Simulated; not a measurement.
# Ga₂O₃: Seebeck coefficient, conductivity and power factor with holes

Ga₂O₃, trigonal, space group R3̄c (No. 167), a = 4.997 Å and c = 13.451 Å, at 300 K. The bands were computed in the unnamed code with LDA on 12 × 12 × 12 k-points. Transport follows from them with one relaxation time τ for all states and with bands that stay as they are when carriers are added.

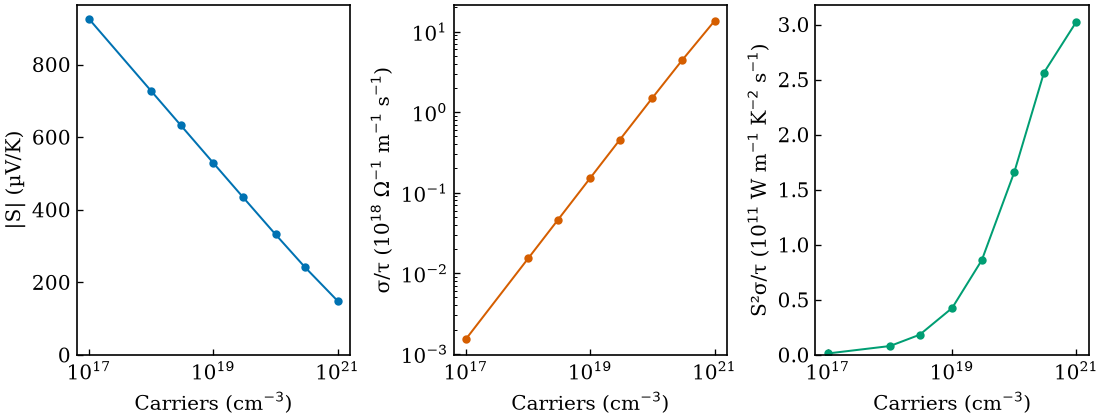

More holes conduct better but lower |S|; S²σ weighs the two. Here S²σ/τ still rises at 10²¹ cm⁻³, the heaviest doping shown, where |S| is 148 µV/K. To turn this into a power factor one needs τ, which these bands don't give: with τ = 10 fs it would be 30 µW cm⁻¹ K⁻². Dopants may not dissolve in such amounts. Holes in wide-gap oxides tend to be trapped, so they may not conduct in bands at all.

Measured cost of this study's runs, whether or not they are used above (unnamed code, LDA, Ga2O3, 10 atoms, k-mesh 6×6×6, cutoff 420 eV), all on 8 threads of Arm Neoverse V1, shared host:

| run | dense mesh | runs | wall time |
| --- | --- | --- | --- |
| SCF | – | 1 | 2.6 s |
| SCF, dense-mesh levels and bands, from a saved state | 12×12×12 | 1 | 9.8 s |
| SCF and states at listed k-points, from a saved state | – | 2 | 2.3 to 7.7 s each |
